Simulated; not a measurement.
# C3H11AlOSi: a spread of methods and bases, part 2 of 2

Gaussian basis; the settings change from run to run. The steps go on from the part before.

### 8 wPBEh/cc-pVTZ-DK

Options: unrestricted orbitals, the search for lower states set to off.

Contents of in.yaml:

```yaml
crystal:
  periodic: [false, false, false]
  atoms:
    - {symbol: C, position_ang: [-0.013226, -1.664237, 1.057664]}
    - {symbol: Si, position_ang: [0.116964, -0.219477, -0.119628]}
    - {symbol: C, position_ang: [1.911409, 0.177910, -0.455450]}
    - {symbol: C, position_ang: [-0.765704, -0.614105, -1.718073]}
    - {symbol: O, position_ang: [-0.585603, 1.090701, 0.565039]}
    - {symbol: Al, position_ang: [-1.306895, 2.415328, 1.293171]}
    - {symbol: H, position_ang: [0.452464, -2.559879, 0.636863]}
    - {symbol: H, position_ang: [-1.058349, -1.902114, 1.273535]}
    - {symbol: H, position_ang: [0.482820, -1.442436, 2.006279]}
    - {symbol: H, position_ang: [2.003847, 1.031093, -1.132831]}
    - {symbol: H, position_ang: [2.423692, -0.671338, -0.916224]}
    - {symbol: H, position_ang: [2.438667, 0.423305, 0.470365]}
    - {symbol: H, position_ang: [-0.714567, 0.229072, -2.411993]}
    - {symbol: H, position_ang: [-0.319999, -1.482442, -2.211469]}
    - {symbol: H, position_ang: [-1.820938, -0.837577, -1.539201]}
    - {symbol: H, position_ang: [-1.954855, 3.523908, 0.369573]}
    - {symbol: H, position_ang: [-1.308824, 2.501791, 2.872678]}
basis:
  gaussian: {orbitals: cc-pVTZ-DK}
magnetization: {spin_polarized: true, initial_magnetization: 0}
hamiltonian: {xc: {name: wPBEh}}
scf: {lower_state_search: off}
output: {forces: true}
```

Run with:

```sh
$ dft run in.yaml --threads 4 --pin off --events-out ev --progress --plain --max-ram 11315MiB
```

Output:

```text
Functional definition: wPBEh
  name "wPBEh"
  cite "Heyd, Scuseria & Ernzerhof, J. Chem. Phys. 118, 8207 (2003) doi:10.1063/1.1564060"
  cite "Krukau, Vydrov, Izmaylov & Scuseria, J. Chem. Phys. 125, 224106 (2006) doi:10.1063/1.2404663"
  cite "Heyd & Scuseria, J. Chem. Phys. 120, 7274 (2004) doi:10.1063/1.1668634"
  cite "Ernzerhof & Perdew, J. Chem. Phys. 109, 3313 (1998) doi:10.1063/1.476928"
  cite "Perdew, Burke & Ernzerhof, Phys. Rev. Lett. 77, 3865 (1996) doi:10.1103/PhysRevLett.77.3865"
  parent pbe
  parameter a = 0.25
  parameter omega = 0.11/bohr
  exchange = wpbe_x - a*pbe_x_sr(omega) + a*exact_x_sr(omega)
  correlation = pbe_c
these checks for a lower state are left out or cut short: stability, starts, cluster_reference, orbital_swaps, neighbouring_geometries, increment
1921 factors; their error is unknown
157 factors; integrals over basis functions are off by at most 8.2e-7 eV
mean field evaluation 1: about -19819.2463 eV, gradient 6.8e1 eV
mean field evaluation 2: about -19789.3243 eV, gradient 1.0e2 eV
mean field evaluation 4: about -19837.6540 eV, gradient 5.1e0 eV
mean field evaluation 8: about -19837.8512 eV, gradient 2.6e-1 eV
mean field evaluation 16: about -19837.8513 eV, gradient 1.3e-4 eV
mean field -19837.85133040 eV, -729.0275898138 hartree, gradient 5.2e-6 eV, S^2 0.000000; 0 other end points of the search recorded, 0 dependent functions left out
the calculation of the forces begins
reference -19837.85139051 eV, -729.0275920226 hartree; 32, 32 occupied and 310, 310 virtual orbitals, 1921 factors
Total energy: -19837.85139051 eV, -729.0275920226 hartree
Relativity: scalar
Atom 0 at    -0.013226    -1.664237     1.057664 Å, force    -0.010411    -0.117932     0.095866 eV/Å
Atom 1 at     0.116964    -0.219477    -0.119628 Å, force     0.079502    -0.149864    -0.078073 eV/Å
Atom 2 at     1.911409     0.177910    -0.455450 Å, force     0.145770     0.032238    -0.027437 eV/Å
Atom 3 at    -0.765704    -0.614105    -1.718073 Å, force    -0.071783    -0.031982    -0.130308 eV/Å
Atom 4 at    -0.585603     1.090701     0.565039 Å, force    -0.009673     0.023060     0.005831 eV/Å
Atom 5 at    -1.306895     2.415328     1.293171 Å, force    -0.118778     0.217474     0.119288 eV/Å
Atom 6 at     0.452464    -2.559879     0.636863 Å, force    -0.017800     0.025723     0.021246 eV/Å
Atom 7 at    -1.058349    -1.902114     1.273535 Å, force     0.038285     0.002021    -0.002679 eV/Å
Atom 8 at     0.482820    -1.442436     2.006279 Å, force    -0.018845    -0.015299    -0.030092 eV/Å
Atom 9 at     2.003847     1.031093    -1.132831 Å, force     0.005068    -0.029785     0.023845 eV/Å
Atom 10 at     2.423692    -0.671338    -0.916224 Å, force    -0.010279     0.032905     0.015292 eV/Å
Atom 11 at     2.438667     0.423305     0.470365 Å, force    -0.011183    -0.007062    -0.036113 eV/Å
Atom 12 at    -0.714567     0.229072    -2.411993 Å, force    -0.005840    -0.033595     0.018343 eV/Å
Atom 13 at    -0.319999    -1.482442    -2.211469 Å, force    -0.020774     0.029898     0.010348 eV/Å
Atom 14 at    -1.820938    -0.837577    -1.539201 Å, force     0.035182     0.006343    -0.014082 eV/Å
Atom 15 at    -1.954855     3.523908     0.369573 Å, force    -0.007471     0.013161    -0.008639 eV/Å
Atom 16 at    -1.308824     2.501791     2.872678 Å, force    -0.000971     0.002698     0.017365 eV/Å
Dipole moment:     0.047563    -0.086349    -0.043863 e Å
Checks for a lower state left out: stability, starts, cluster_reference, orbital_swaps, neighbouring_geometries, increment
```

It took 15 s on 4 threads of Arm Neoverse V2, shared host; peak memory 1.6 GiB.

Largest force 0.275 eV/Å, dipole 0.52 D, ⟨S²⟩ 0.000.

### 9 RPBE/def2-SVP

This run has charge -1, multiplicity 2, coordinates scaled by 0.92.

Contents of in.yaml:

```yaml
crystal:
  periodic: [false, false, false]
  atoms:
    - {symbol: C, position_ang: [-0.012168, -1.531098, 0.973051]}
    - {symbol: Si, position_ang: [0.107607, -0.201919, -0.110057]}
    - {symbol: C, position_ang: [1.758497, 0.163677, -0.419014]}
    - {symbol: C, position_ang: [-0.704447, -0.564977, -1.580627]}
    - {symbol: O, position_ang: [-0.538755, 1.003445, 0.519836]}
    - {symbol: Al, position_ang: [-1.202343, 2.222101, 1.189718]}
    - {symbol: H, position_ang: [0.416267, -2.355089, 0.585914]}
    - {symbol: H, position_ang: [-0.973681, -1.749945, 1.171652]}
    - {symbol: H, position_ang: [0.444194, -1.327041, 1.845777]}
    - {symbol: H, position_ang: [1.843540, 0.948606, -1.042204]}
    - {symbol: H, position_ang: [2.229797, -0.617631, -0.842927]}
    - {symbol: H, position_ang: [2.243574, 0.389441, 0.432736]}
    - {symbol: H, position_ang: [-0.657401, 0.210746, -2.219033]}
    - {symbol: H, position_ang: [-0.294399, -1.363847, -2.034552]}
    - {symbol: H, position_ang: [-1.675263, -0.770570, -1.416065]}
    - {symbol: H, position_ang: [-1.798467, 3.241995, 0.340007]}
    - {symbol: H, position_ang: [-1.204118, 2.301648, 2.642863]}
basis:
  gaussian: {orbitals: def2-SVP}
total_charge: -1
magnetization: {spin_polarized: true, initial_magnetization: 1}
hamiltonian: {xc: {name: RPBE}}
```

The command is unchanged.

Output:

```text
Functional definition: RPBE
  name "RPBE"
  cite "Hammer, Hansen & Nørskov, Phys. Rev. B 59, 7413 (1999) doi:10.1103/PhysRevB.59.7413"
  cite "Perdew, Burke & Ernzerhof, Phys. Rev. Lett. 77, 3865 (1996) doi:10.1103/PhysRevLett.77.3865"
  parameter kappa = 0.804
  parameter beta = 0.06672455060314922
  exchange = rpbe_x(kappa = kappa, mu = beta*pi^2/3)
  correlation = pbe_c(beta = beta)
1644 factors; their error is unknown
mean field evaluation 1: about -19782.1066 eV, gradient 6.2e1 eV
mean field evaluation 2: about -19763.7392 eV, gradient 8.8e1 eV
mean field evaluation 4: about -19799.7650 eV, gradient 4.7e0 eV
mean field evaluation 8: about -19799.8594 eV, gradient 2.3e-1 eV
mean field evaluation 16: about -19799.7829 eV, gradient 1.5e-4 eV
mean field -19799.78285997 eV, -727.6285993291 hartree, gradient 6.6e-5 eV, S^2 0.753439; 1 other end points of the search recorded, 0 dependent functions left out
reference -19799.78290777 eV, -727.6286010857 hartree; 33, 32 occupied and 114, 115 virtual orbitals, 1644 factors
Total energy: -19799.78290777 eV, -727.6286010857 hartree
```

It took 4.9 s on 4 threads of Arm Neoverse V2, shared host; peak memory 0.25 GiB.

⟨S²⟩ 0.753.

### 10 r2SCANh/def2-TZVPP

Contents of in.yaml:

```yaml
crystal:
  periodic: [false, false, false]
  atoms:
    - {symbol: C, position_ang: [-0.013226, -1.664237, 1.057664]}
    - {symbol: Si, position_ang: [0.116964, -0.219477, -0.119628]}
    - {symbol: C, position_ang: [1.911409, 0.177910, -0.455450]}
    - {symbol: C, position_ang: [-0.765704, -0.614105, -1.718073]}
    - {symbol: O, position_ang: [-0.585603, 1.090701, 0.565039]}
    - {symbol: Al, position_ang: [-1.306895, 2.415328, 1.293171]}
    - {symbol: H, position_ang: [0.452464, -2.559879, 0.636863]}
    - {symbol: H, position_ang: [-1.058349, -1.902114, 1.273535]}
    - {symbol: H, position_ang: [0.482820, -1.442436, 2.006279]}
    - {symbol: H, position_ang: [2.003847, 1.031093, -1.132831]}
    - {symbol: H, position_ang: [2.423692, -0.671338, -0.916224]}
    - {symbol: H, position_ang: [2.438667, 0.423305, 0.470365]}
    - {symbol: H, position_ang: [-0.714567, 0.229072, -2.411993]}
    - {symbol: H, position_ang: [-0.319999, -1.482442, -2.211469]}
    - {symbol: H, position_ang: [-1.820938, -0.837577, -1.539201]}
    - {symbol: H, position_ang: [-1.954855, 3.523908, 0.369573]}
    - {symbol: H, position_ang: [-1.308824, 2.501791, 2.872678]}
basis:
  gaussian: {orbitals: def2-TZVPP}
hamiltonian: {xc: {name: r2SCANh}}
```

Same command.

Output:

```text
Functional definition: r2SCANh
  name "r2SCANh"
  cite "Bursch, Neugebauer, Ehlert & Grimme, J. Chem. Phys. 156, 134105 (2022) doi:10.1063/5.0086040"
  cite "Furness, Kaplan, Ning, Perdew & Sun, J. Phys. Chem. Lett. 11, 8208 (2020) doi:10.1021/acs.jpclett.0c02405"
  cite "Furness, Kaplan, Ning, Perdew & Sun, J. Phys. Chem. Lett. 11, 9248 (2020) doi:10.1021/acs.jpclett.0c03077"
  parent r2scan
  parameter a = 0.1
  parameter k0 = 0.174
  parameter k1 = 0.065
  parameter a1 = 4.9479
  exchange = (1 - a)*r2scan_x(k0 = k0, k1 = k1, a1 = a1) + a*exact_x
  correlation = r2scan_c
1897 factors; their error is unknown
mean field evaluation 1: about -19793.9567 eV, gradient 9.9e1 eV
mean field evaluation 2: about -19764.0005 eV, gradient 1.5e2 eV
mean field evaluation 4: about -19813.5920 eV, gradient 7.2e0 eV
mean field evaluation 8: about -19813.7079 eV, gradient 5.4e-1 eV
mean field evaluation 16: about -19813.7082 eV, gradient 3.2e-5 eV
mean field -19813.70822732 eV, -728.1403471403 hartree, gradient 3.2e-5 eV, S^2 0.000000; 0 other end points of the search recorded, 0 dependent functions left out
reference -19813.70824403 eV, -728.1403477542 hartree; 32, 32 occupied and 330, 330 virtual orbitals, 1897 factors
Total energy: -19813.70824403 eV, -728.1403477542 hartree
```

Run time: 12 s. Hardware: 4 threads of Arm Neoverse V2, shared host; peak memory 1 GiB.

### 11 The runs in one table

```csv
level,charge,multiplicity,geometry,functions,energy (eV),time
CAM-B3LYP/pcseg-2,0,3,shaken,342,-19794.280,58 s
RPA/cc-pVTZ-DK,0,1,scaled,342,-19834.327,41 s
B2GP-PLYP/x2c-TZVPPall,0,1,relaxed,362,-19835.379,14 s
rPW86-PBE/aug-pcseg-2,0,1,relaxed,537,-19846.444,35 s
PBEsol/cc-pVDZ,0,1,shaken,147,-19743.835,10 s
r2SCAN0/6-31G*,0,1,shaken,120,-19805.364,3.8 s
wPBEh/cc-pVTZ-DK,0,1,relaxed,342,-19837.851,15 s
RPBE/def2-SVP,-1,2,scaled,147,-19799.783,4.9 s
r2SCANh/def2-TZVPP,0,1,relaxed,362,-19813.708,12 s
```

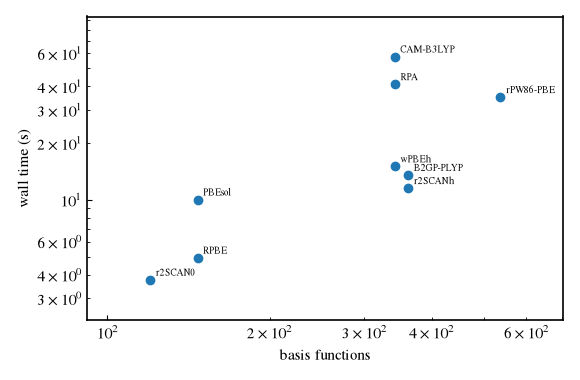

Wall time against the number of basis functions (shared host).

### 12 Outcome

This closing draws on all 2 parts.

| quantity | value |
| --- | --- |
| runs | 9 |
| quickest | r2SCAN0/6-31G*, 3.8 s |
| slowest | CAM-B3LYP/pcseg-2, 58 s |
| spread of total energies, same state and geometry | 32.7 eV |
| dipole, same state and geometry | 0.52 to 0.55 D |

What this shows: Run time spans a factor of 15, from r2SCAN0/6-31G* to CAM-B3LYP/pcseg-2. The jobs differ in tasks and options as well as level. The totals spread over 33 eV; they can't be compared across methods or bases. Some of these runs are scalar-relativistic and others not, which shifts the totals of all-electron atoms past neon by several eV an atom and more; core potentials, where a basis has them, take the core out of the total altogether. At the PBE0-D4/def2-TZVP geometry and in the same state, the sound runs without point charges leave forces up to 0.51 eV/Å (rPW86-PBE/aug-pcseg-2), against 18.2 eV/Å where the atoms were moved.
